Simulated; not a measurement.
# SrNi3Ge2: a trial structure relaxed

Aim: relax SrNi3Ge2 from this start, structure listed in a database for this formula (P6_3/mmc, No. 194), and see where it ends.

Method: DFT PBEsol, scalar-relativistic, plane waves, PAW.

### Step 1. The system as given

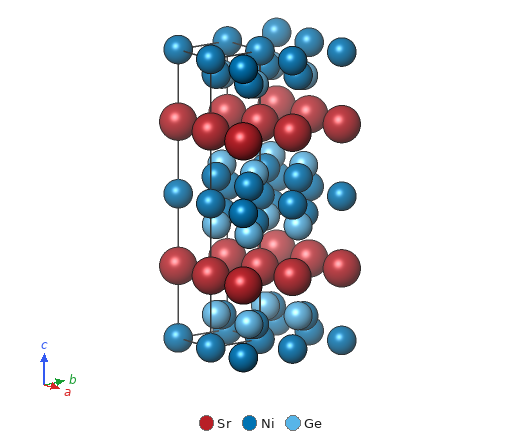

Start, viewed slightly off an axis; strontium red, nickel blue, germanium blue. 2×2×1 cells are drawn. Atoms on the faces are drawn again on the opposite ones.

Coordinates:

```cif
data_structure
_symmetry_space_group_name_H-M 'P6_3/mmc'
_symmetry_Int_Tables_number 194
_cell_length_a 4.0190
_cell_length_b 4.0190
_cell_length_c 14.1963
_cell_angle_alpha 90.000
_cell_angle_beta 90.000
_cell_angle_gamma 120.000
_cell_volume 198.58
loop_
_atom_site_label
_atom_site_type_symbol
_atom_site_symmetry_multiplicity
_atom_site_Wyckoff_symbol
_atom_site_fract_x
_atom_site_fract_y
_atom_site_fract_z
_atom_site_occupancy
Sr1 Sr 2 b 0.00000 0.00000 0.75000 1
Ni1 Ni 2 a 0.00000 0.00000 0.50000 1
Ni2 Ni 4 f 0.33333 0.66667 0.42761 1
Ge1 Ge 4 f 0.33333 0.66667 0.59411 1
```

### Step 2. A first look at the start

input.yaml

```yaml
crystal:
  lattice:
    - [4.0189529122, 0.0, 0.0]
    - [-2.0094764561, 3.4805153185, 0.0]
    - [0.0, 0.0, 14.19633066]
  atoms:
    - { symbol: Sr, position: [0.0, 0.0, 0.75] }
    - { symbol: Sr, position: [0.0, 0.0, 0.25] }
    - { symbol: Ni, position: [0.0, 0.0, 0.5], spin: 2.0 }
    - { symbol: Ni, position: [0.0, 0.0, 0.0], spin: 2.0 }
    - { symbol: Ni, position: [0.33333333, 0.66666667, 0.4276134], spin: 2.0 }
    - { symbol: Ni, position: [0.66666667, 0.33333333, 0.9276134], spin: 2.0 }
    - { symbol: Ni, position: [0.33333333, 0.66666667, 0.0723866], spin: 2.0 }
    - { symbol: Ni, position: [0.66666667, 0.33333333, 0.5723866], spin: 2.0 }
    - { symbol: Ge, position: [0.33333333, 0.66666667, 0.59410641] }
    - { symbol: Ge, position: [0.66666667, 0.33333333, 0.40589359] }
    - { symbol: Ge, position: [0.66666667, 0.33333333, 0.09410641] }
    - { symbol: Ge, position: [0.33333333, 0.66666667, 0.90589359] }
basis:
  ecutwfc: 420
kpoints:
  mp_grid: { grid: [6, 6, 2] }
hamiltonian:
  xc: pbesol
scf:
  occupations: { method: gaussian, width: 0.1 }
  lower_state_search: "off"
output:
  forces: true
  stress: true
  eigenvalues: true
  populations: true
magnetization:
  spin_polarized: true
```

Started as:

```sh
dft run input.yaml --threads 1 --pin off --max-ram 2560MiB --backend cpu --events-out ev --progress --plain --runs-dir out
```

Output (excerpt; [...] marks lines left out):

```text
[...]
SCF converged after 21 iterations
Magnetization: 0.0000 μB (92.0000 up, 92.0000 down)
Absolute magnetization: 0.0000 μB (∫|ρ↑−ρ↓|, with the PAW one-centre terms)
Spin contamination: 0.0000 ħ² per cell (⟨S²⟩ above its minimum at these occupations)
[...]
Free energy (F): -58834.122876 eV
[...]
E sigma→0 (E₀):  -58834.106122 eV
Entropy (-TS):   -0.033508 eV (-2.792 meV/atom)
Fermi energy:    12.797597 eV
[...]
--- Forces (eV/Å), atoms counted from 1 ---
  atom   1  Sr    -0.00000000    -0.00000000     0.00000000
  atom   2  Sr     0.00000000     0.00000000    -0.00000000
  atom   3  Ni    -0.00000000     0.00000000     0.00000000
  atom   4  Ni    -0.00000000    -0.00000000    -0.00000000
  atom   5  Ni     0.00000000    -0.00000000    -0.04629605
  atom   6  Ni     0.00000000     0.00000000    -0.04629605
  atom   7  Ni    -0.00000000    -0.00000000     0.04629605
  atom   8  Ni     0.00000000     0.00000000     0.04629605
[...]
--- Stress (GPa, compression-positive) ---
       -1.542126      -0.000000       0.000000
       -0.000000      -1.542126      -0.000000
        0.000000      -0.000000      -1.828999
  P = ⅓ Tr σ = -1.6378 GPa (-16.378 kbar)
--- Band table (eV; the first three rows and the last of 28) ---
[...]
--- Löwdin populations: 12 sites ---
  site symbol       q [e]    m [muB]
     0     Sr      8.4543    -0.0000
     1     Sr      8.4543    -0.0000
     2     Ni     17.5682     0.0000
     3     Ni     17.5682     0.0000
     4     Ni     17.6036     0.0000
     5     Ni     17.6036     0.0000
     6     Ni     17.6036     0.0000
     7     Ni     17.6036     0.0000
     8     Ge     14.9363     0.0000
     9     Ge     14.9363     0.0000
    10     Ge     14.9363     0.0000
    11     Ge     14.9363     0.0000
  spilling = 0.009758 (of n_electrons = 184.000000)
```

It took 93 s on 1 thread of Arm Neoverse V1, shared host; peak memory 0.83 GiB.

Per atom:

| atom | Löwdin electrons |
| --- | --- |
| Sr1 | 8.45 |
| Sr2 | 8.45 |
| Ni3 | 17.57 |
| Ni4 | 17.57 |
| Ni5 | 17.60 |
| Ni6 | 17.60 |
| Ni7 | 17.60 |
| Ni8 | 17.60 |
| Ge9 | 14.94 |
| Ge10 | 14.94 |
| Ge11 | 14.94 |
| Ge12 | 14.94 |

The Löwdin counts miss 1.80 of the 184 electrons, which the atomic orbitals do not span, so they are no charges.

The probe gives pressure -1.6 GPa, largest force 0.05 eV/Å, gap on this mesh none (metal). By this gap the next run takes a mesh of 12×12×4.

### Step 3. Relaxing cell and atoms

input.yaml

```yaml
crystal:
  lattice:
    - [4.0189529122, 0.0, 0.0]
    - [-2.0094764561, 3.4805153185, 0.0]
    - [0.0, 0.0, 14.19633066]
  atoms:
    - { symbol: Sr, position: [0.0, 0.0, 0.75] }
    - { symbol: Sr, position: [0.0, 0.0, 0.25] }
    - { symbol: Ni, position: [0.0, 0.0, 0.5] }
    - { symbol: Ni, position: [0.0, 0.0, 0.0] }
    - { symbol: Ni, position: [0.33333333, 0.66666667, 0.4276134] }
    - { symbol: Ni, position: [0.66666667, 0.33333333, 0.9276134] }
    - { symbol: Ni, position: [0.33333333, 0.66666667, 0.0723866] }
    - { symbol: Ni, position: [0.66666667, 0.33333333, 0.5723866] }
    - { symbol: Ge, position: [0.33333333, 0.66666667, 0.59410641] }
    - { symbol: Ge, position: [0.66666667, 0.33333333, 0.40589359] }
    - { symbol: Ge, position: [0.66666667, 0.33333333, 0.09410641] }
    - { symbol: Ge, position: [0.33333333, 0.66666667, 0.90589359] }
basis:
  ecutwfc: 420
kpoints:
  mp_grid: { grid: [12, 12, 4] }
hamiltonian:
  xc: pbesol
scf:
  occupations: { method: gaussian, width: 0.1 }
output:
  forces: true
  stress: true
  eigenvalues: true
relax:
  adjacent_minimum: "off"
  f_tol: 0.01
  max_steps: 80
  cell: { stress_tol: 0.05 }
```

Started as:

```sh
dft run input.yaml --threads 1 --pin off --max-ram 2560MiB --backend cpu --events-out ev --progress --plain --runs-dir out
```

Output:

```text
Warning: RAYON_NUM_THREADS=1 ignored (pool sized by the plan → 1); use --threads N
Engine: dft, aarch64-unknown-linux-gnu
Pseudopotentials: kind: paw
Pseudopotential: Sr, paw, valence charge 10, recommended cutoff 420 eV (normal), Sr.paw
Pseudopotential: Ni, paw, valence charge 18, recommended cutoff 420 eV (normal), Ni.paw
Pseudopotential: Ge, paw, valence charge 14, recommended cutoff 420 eV (normal), Ge.paw
Functional definition: PBEsol
  exchange = pbesol_x
  correlation = pbesol_c
Crystal: 12 atoms, lattice volume = 198.579 Å³
Basis set: ecut = 420 eV, 3899 PW (Γ), exchange–correlation on 54×54×192 points (8 copies of the dense FFT grid, shifted against one another)
Bands: 111, of which v1, the nominal top of the filled ones, is band 92 counted from 1 (91 counted from 0)
Symmetry: 24 space group operations
Space group: P63/mmc (ITA 194), of the structure as read, at distance tolerance 5.8e-5 Å
k-points: 57 of 576
Non-local potential: Sr, projectors of the file, l = 0: 3, l = 1: 2, l = 2: 2
Non-local potential: Ni, projectors of the file, l = 0: 3, l = 1: 2, l = 2: 3, l = 3: 1
Non-local potential: Ge, projectors of the file, l = 0: 2, l = 1: 2, l = 2: 3, l = 3: 1
PAW form: soft (Blöchl's): semilocal exchange-correlation on the pseudo side does not see the compensation charge
PAW frozen core: Sr, regenerated for the run's functional, and the local potential with it (the file was generated under x = pbe(κ = 0.804, μ = 0.2195149727645171), c = pbe(β = 0.06672455060314922))
PAW frozen core: Ni, regenerated for the run's functional, and the local potential with it (the file was generated under x = pbe(κ = 0.804, μ = 0.2195149727645171), c = pbe(β = 0.06672455060314922))
PAW frozen core: Ge, regenerated for the run's functional, and the local potential with it (the file was generated under x = pbe(κ = 0.804, μ = 0.2195149727645171), c = pbe(β = 0.06672455060314922))
PAW one-centre angular grid: Sr, 110 points (default); XC on 64 Gauss nodes
PAW one-centre angular grid: Ni, 590 points (default); XC on 64 Gauss nodes
PAW one-centre angular grid: Ge, 590 points (default); XC on 64 Gauss nodes
Initial density: superposition of atomic densities (neutral atoms: chi_scale 0, normalization atom), corrected by the library's trained network
Initial wavefunctions: pseudopotential atomic-orbital guess
Functional: x = pbesol(κ = 0.804, μ = 0.12345679012345678), c = pbesol(β = 0.046)
SCF iter   1: F=—  HF=-58834.150259 eV  |F-HF|=—  |Δ(HF+E_count)|=         —  Δρ=1.40e-2  dr2=2.23e-1  ethr=1.77e-3  ⟨swp⟩=6.4  Hψ=24819  notcnv=0  defer=188
preconditioner: auto → LDOS  [metal: Δε(μ)=0.030 eV  Ē_g=14.309 eV  σ=0.100 eV  W_gap=0.17  n_scr=66 (ndim 8)  ℏωp=30.3 eV  f_vac=0.013  D(μ)=6.46/eV (n_scr^D=52)  β→1.0]
SCF iter   2: F=—  HF=-58834.263760 eV  |F-HF|=—  |Δ(HF+E_count)|=   1.14e-1  Δρ=2.53e-2  dr2=7.24e-1  ethr=1.21e-4  ⟨swp⟩=2.0  Hψ=12940  notcnv=0  defer=686
SCF iter   3: F=—  HF=-58834.128044 eV  |F-HF|=—  |Δ(HF+E_count)|=   1.36e-1  Δρ=6.77e-3  dr2=6.77e-2  ethr=1.21e-4  ⟨swp⟩=2.0  Hψ=11282  notcnv=0  defer=686
SCF iter   4: F=—  HF=-58834.121627 eV  |F-HF|=—  |Δ(HF+E_count)|=   6.42e-3  Δρ=3.22e-3  dr2=1.47e-2  ethr=3.68e-5  ⟨swp⟩=1.0  Hψ=7268  notcnv=0  defer=506
SCF iter   5: F=—  HF=-58834.119927 eV  |F-HF|=—  |Δ(HF+E_count)|=   1.70e-3  Δρ=2.92e-4  dr2=1.45e-4  ethr=8.00e-6  ⟨swp⟩=2.0  Hψ=7259  notcnv=0  defer=506
SCF iter   6: F=—  HF=-58834.119890 eV  |F-HF|=—  |Δ(HF+E_count)|=   3.65e-5  Δρ=1.16e-4  dr2=1.77e-5  ethr=7.87e-8  ⟨swp⟩=2.0  Hψ=9379  notcnv=0  defer=506
SCF iter   7: F=—  HF=-58834.119988 eV  |F-HF|=—  |Δ(HF+E_count)|=   9.75e-5  Δρ=7.19e-5  dr2=8.23e-6  ethr=9.62e-9  ⟨swp⟩=1.0  Hψ=5651  notcnv=0  defer=506
SCF iter   8: F=—  HF=-58834.119988 eV  |F-HF|=—  |Δ(HF+E_count)|=   5.88e-8  Δρ=1.59e-5  dr2=2.40e-7  ethr=4.47e-9  ⟨swp⟩=1.9  Hψ=6462  notcnv=0  defer=506
SCF iter   9: F=-58834.119988 eV  HF=-58834.119988 eV  |F-HF|=1.26e-8  |Δ(HF+E_count)|=   1.54e-8  Δρ=3.12e-6  dr2=2.46e-8  ethr=5.43e-11  ⟨swp⟩=10.6  Hψ=30204  notcnv=0
SCF 1 converged in 9 iterations: F = -58834.119988 eV  dr2 = 2.46e-8
relax step   1: F+E_penalty+E_count = -58834.11998773 eV  Δ(F+E_penalty+E_count) = +0.000e0 eV  max|allowed force component| = 6.228e-2 eV/Å  Δτ_max = 0.0000 Å  P = -1.612 GPa  Ω = 198.579 Å³  (9 SCF iters, dr2 threshold 1.00e-7 eV, accepted)
[... from here on, the SCF cycles and remarks between the steps are left out ...]
relax step   2: F+E_penalty+E_count = -58834.14029327 eV  Δ(F+E_penalty+E_count) = -2.031e-2 eV  max|allowed force component| = 7.069e-2 eV/Å  Δτ_max = 0.0268 Å  P = +0.038 GPa  Ω = 194.206 Å³  energy of the carried Pulay correction = +9.079e-4 eV  (7 SCF iters, dr2 threshold 1.20e-6 eV, accepted)
relax step   3: F+E_penalty+E_count = -58834.14366831 eV  Δ(F+E_penalty+E_count) = -3.375e-3 eV  max|allowed force component| = 3.354e-2 eV/Å  Δτ_max = 0.0080 Å  P = -0.083 GPa  Ω = 194.934 Å³  energy of the carried Pulay correction = +7.553e-4 eV  (7 SCF iters, dr2 threshold 4.54e-7 eV, accepted)
relax step   4: F+E_penalty+E_count = -58834.14419586 eV  Δ(F+E_penalty+E_count) = -5.276e-4 eV  max|allowed force component| = 2.895e-2 eV/Å  Δτ_max = 0.0092 Å  P = +0.064 GPa  Ω = 194.798 Å³  energy of the carried Pulay correction = +7.839e-4 eV  (7 SCF iters, dr2 threshold 7.03e-8 eV, accepted)
relax step   5: F+E_penalty+E_count = -58834.14443410 eV  Δ(F+E_penalty+E_count) = -2.382e-4 eV  max|allowed force component| = 9.236e-3 eV/Å  Δτ_max = 0.0036 Å  P = -0.041 GPa  Ω = 194.916 Å³  energy of the carried Pulay correction = +7.592e-4 eV  (6 SCF iters, dr2 threshold 1.45e-7 eV, accepted)
relax step   6: F+E_penalty+E_count = -58834.14446884 eV  Δ(F+E_penalty+E_count) = -3.474e-5 eV  max|allowed force component| = 1.466e-4 eV/Å  Δτ_max = 0.0011 Å  P = +0.003 GPa  Ω = 194.864 Å³  energy of the carried Pulay correction = +7.701e-4 eV  (6 SCF iters, dr2 threshold 6.43e-9 eV, accepted)
relax step   7: F+E_penalty+E_count = -58834.14372457 eV  Δ(F+E_penalty+E_count) = +7.443e-4 eV  max|allowed force component| = 1.342e-4 eV/Å  Δτ_max = 0.0000 Å  P = +0.005 GPa  Ω = 194.864 Å³  stress off target by 6.97e-3 GPa  SCF on the basis re-selected at this cell (its energy is not comparable with the rows above)  (8 SCF iters)
basis re-selected at this cell: Δ(F+E_penalty+E_count) = +7.443e-4 eV, ΔP = +0.002 GPa vs the last step (what re-selecting the basis moved, of the pressure what is left beyond the Pulay correction that the steps carried, after the strain that the cell walked since its last selection, with what the two solves' SCF thresholds leave and, on support functions, any second-order correction that the steps lacked; it is no measure of the basis error at this ecutwfc). This SCF's stress stands 6.97e-3 GPa from its target on what of the cell is left free (relax.cell.stress_tol is 5.00e-2 GPa) and its largest allowed force component is 1.34e-4 eV/Å (relax.f_tol is 1.00e-2 eV/Å): within both
SCF converged after 8 iterations
Free energy (F): -58834.143725 eV
Harris-Foulkes:  -58834.143725 eV  (|F-HF|=7.28e-11)
Internal energy: -58834.111691 eV  (E = F + TS)
E sigma→0 (E₀):  -58834.127708 eV
Entropy (-TS):   -0.032034 eV (-2.669 meV/atom)
Fermi energy:    13.164638 eV
--- Per-component energies (eV) ---
  E_band       = -2632.204307
  E_kinetic    = 2656.605436
  E_local      = -44926.423560  (includes V_loc(G=0)·N_el)
  E_nonlocal   = 5925.120206
  E_hartree    = 19736.205360
  E_xc         = -1156.838745
  E_vxc        = -1247.030855  (∫ρ·V_xc dr)
  E_paw        = -22794.332651  (= ΣΔE_a)
  E_vpaw       = -4512.890483  (= ΣTr[D̂ρ^β])
  E_aug_tail   = 0.004315  (compensation charges beyond the density's cutoff)
  E_ewald      = -18279.576225
  E_core_change = 5.124173  (= ΣΔE_core)
  E_smearing   = -0.032034  (= −TS)
  E_closure    = 0.000000  (closes the sum)
  Σ components = -58834.143725   (vs F -58834.143725, Δ=0.00e0)
--- Forces (eV/Å), atoms counted from 1 ---
  atom   1  Sr     0.00000000     0.00000000     0.00000000
  atom   2  Sr     0.00000000    -0.00000000     0.00000000
  atom   3  Ni     0.00000000     0.00000000     0.00000000
  atom   4  Ni     0.00000000    -0.00000000     0.00000000
  atom   5  Ni    -0.00000000     0.00000000     0.00013417
  atom   6  Ni    -0.00000000    -0.00000000     0.00013417
  atom   7  Ni    -0.00000000     0.00000000    -0.00013417
  atom   8  Ni     0.00000000    -0.00000000    -0.00013417
  atom   9  Ge     0.00000000     0.00000000     0.00006195
  atom  10  Ge     0.00000000    -0.00000000    -0.00006195
  atom  11  Ge    -0.00000000    -0.00000000     0.00006195
  atom  12  Ge    -0.00000000     0.00000000    -0.00006195
  max |Σ_I F_I| component: 3.18e-17 eV/Å
--- Stress (GPa, compression-positive) ---
        0.006970       0.000000      -0.000000
       -0.000000       0.006970      -0.000000
       -0.000000       0.000000       0.001850
  P = ⅓ Tr σ = 0.0053 GPa (0.053 kbar)
--- Band table (eV; the first three rows and the last of 57) ---
  k-point 0: bands = ["-89.6883", "-89.6883", "-89.6870", "-89.6870", "-89.4039", "-89.4039", "-50.2759", "-50.2759", "-50.2758", "-50.2758", "-50.2738", "-50.2738", "-50.2738", "-50.2738", "-50.1999", "-50.1999", "-50.1938", "-50.1938", "-50.0002", "-50.0002", "-50.0002", "-50.0002", "-49.8729", "-49.8729", "-21.6599", "-21.6598", "-10.9575", "-10.9566", "-10.9563", "-10.9554", "-10.9366", "-10.9366", "-10.9359", "-10.9359", "-10.9212", "-10.9212", "-10.9204", "-10.9204", "-10.9154", "-10.9154", "-10.9153", "-10.9153", "-10.9125", "-10.9125", "-10.9123", "-10.9123", "-3.8518", "-3.8404", "-3.6409", "-3.6409", "-3.6408", "-3.6408", "1.7395", "1.9912", "3.8383", "4.3609", "8.4919", "9.2165", "9.2165", "9.2368", "9.2368", "9.5925", "9.7885", "9.7885", "9.7920", "9.7920", "9.8041", "10.4221", "10.4221", "10.4278", "10.4278", "10.6614", "10.9640", "11.4192", "11.6899", "11.6899", "11.7005", "11.7005", "11.8907", "11.8907", "11.9468", "11.9468", "12.1483", "12.3493", "12.3493", "12.3510", "12.3510", "12.4552", "13.6161", "15.2073", "15.2073", "15.3450", "15.3450", "15.6933", "15.9365", "15.9740", "15.9740", "16.2279", "16.2279", "16.2839", "16.7708", "16.9324", "17.3367", "17.3367", "17.5512", "17.5512", "17.6423", "17.6423", "17.8632", "17.9829", "18.0092"]
[... 3 lines left out ...]
--- Relaxed structure (6 steps of the walk, 6 accepted, 1 SCFs on fresh bases) ---
  F+E_penalty+E_count = -58834.14372457 eV   max|allowed force component| = 1.342e-4 eV/Å   (the final SCF, on the basis selected at the relaxed cell)
  cell:  # Å, volume = 194.8636 Å³
    - [4.003899117890654, 2.1324093195900947e-33, 1.1200294925594135e-18]
    - [-2.001949558945327, 3.467478350283411, -5.60014746279707e-19]
    - [3.9563312566409655e-18, -6.248529205143927e-34, 14.035693080344007]
  atoms:
    - { symbol: Sr, position: [-6.7407548053553255e-34, -2.375834202432256e-33, 0.75] }
    - { symbol: Sr, position: [9.62964972193618e-35, 2.1224093257181604e-33, 0.25] }
    - { symbol: Ni, position: [-2.8888949165808538e-34, 1.7388135968631977e-35, 0.5] }
    - { symbol: Ni, position: [-2.0394756154410356e-34, 2.776337732008092e-35, -3.1821666881510467e-20] }
    - { symbol: Ni, position: [0.3333333333333333, 0.6666666666666666, 0.4280003139776225] }
    - { symbol: Ni, position: [0.6666666666666666, 0.3333333333333333, 0.9280003139776226] }
    - { symbol: Ni, position: [0.3333333333333333, 0.6666666666666666, 0.07199968602237754] }
    - { symbol: Ni, position: [0.6666666666666666, 0.3333333333333333, 0.5719996860223775] }
    - { symbol: Ge, position: [0.3333333333333333, 0.6666666666666666, 0.5959479165810934] }
    - { symbol: Ge, position: [0.6666666666666666, 0.3333333333333333, 0.4040520834189066] }
    - { symbol: Ge, position: [0.6666666666666666, 0.3333333333333333, 0.09594791658109349] }
    - { symbol: Ge, position: [0.3333333333333333, 0.6666666666666666, 0.9040520834189067] }
```

Run time: 10 min. Hardware: 1 thread of Arm Neoverse V1, shared host; peak memory 1.1 GiB.

Relaxation path:

| step | E - E(step 1) (eV/cell) | largest force component (eV/Å) | pressure (GPa) | volume (Å³) |
| --- | --- | --- | --- | --- |
| 1 | 0.0000 | 0.0623 | -1.61 | 198.58 |
| 2 | -0.0203 | 0.0707 | 0.04 | 194.21 |
| 3 | -0.0237 | 0.0335 | -0.08 | 194.93 |
| 4 | -0.0242 | 0.0290 | 0.06 | 194.80 |
| 5 | -0.0244 | 0.0092 | -0.04 | 194.92 |
| 6 | -0.0245 | 0.0001 | 0.00 | 194.86 |
| 7 | -0.0237 | 0.0001 | 0.01 | 194.86 |

Step 1 is the start. Step 7 repeats the geometry before it on a plane-wave basis chosen anew for that cell, so its energy need not be comparable with the rows above.

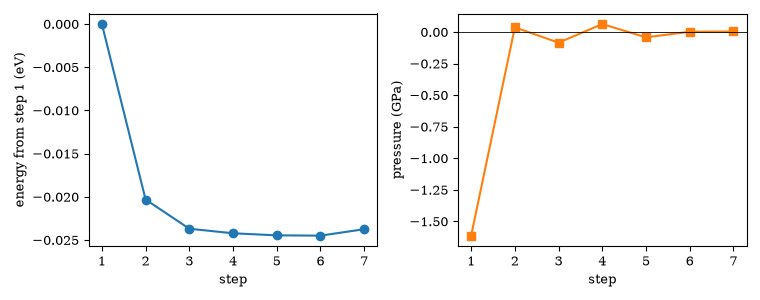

Energy and pressure along the relaxation.

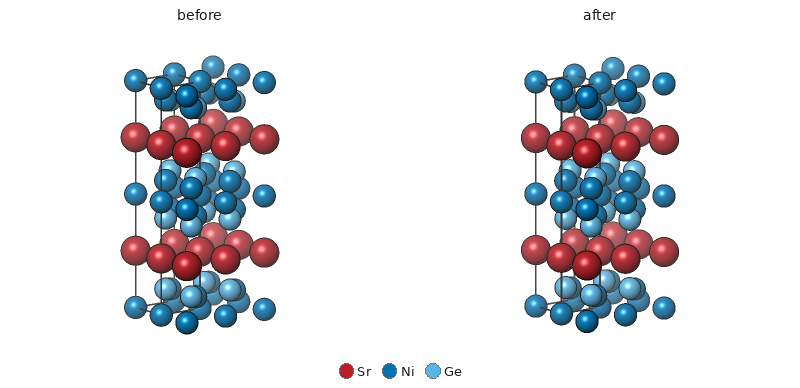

Before and after, at one scale.

|  | before | after | change |
| --- | --- | --- | --- |
| a (Å) | 4.019 | 4.004 | -0.4 % |
| b (Å) | 4.019 | 4.004 | -0.4 % |
| c (Å) | 14.196 | 14.036 | -1.1 % |
| volume (Å³/atom) | 16.55 | 16.24 | -1.9 % |
| shortest distance (Å) | 2.341 | 2.336 | -0.2 % |
| space group (0.01 Å) | P6_3/mmc | P6_3/mmc | same |

Forces and stress were held to the start's 24 operations: a distortion of lower symmetry was not tested.

[end of part 1 of 2]
